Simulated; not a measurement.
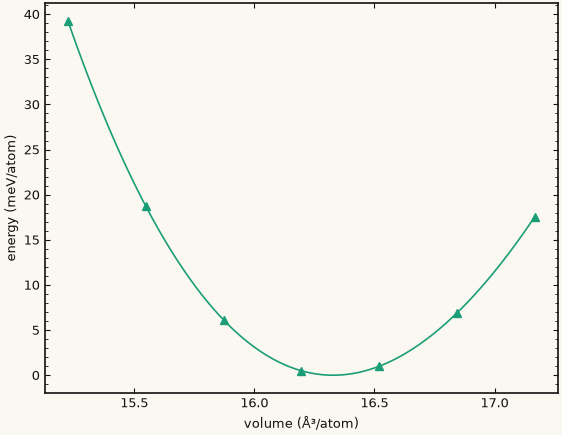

Plotted: energy against volume for MnAu₂, space group I4/mmm (No. 139).

Cell as given: a = 4.910 Å, b = 4.910 Å, c = 4.910 Å, α = 139.95°, β = 139.95°, γ = 57.93°; 3 atoms.

How it was computed, with an electronic-structure code: all-electron LAPW DFT, collinear spins; energies at scaled volumes of the given cell, shape and fractions fixed, counted from the fit's minimum, third-order Birch-Murnaghan fit. Level: PBEsol, collinear spin, no spin-orbit coupling.

```csv
setting,value
k mesh,11×11×11
occupations,Fermi–Dirac
smearing width,0.05 eV
potentials,"all electron LAPW, scalar relativistic"
program settings,basis error eV/atom 0.001
```

### How stiff is the solid, and where is its volume at rest?

A third-order Birch–Murnaghan fit gives V0 = 16.33 Å³/atom, B0 = 145 GPa and B′ = 5.4.

Limits of the calculation: spin-orbit coupling left out, heavy elements; shape and atomic fractions are frozen while scaling, which makes layered, chain and framework solids too stiff.

Run time: the PBEsol equation of state behind this (3 atoms in its input) took 8.3 min of wall time on 4 threads of Arm Neoverse V2. The host was shared, so the time is rough. The program was a development build.
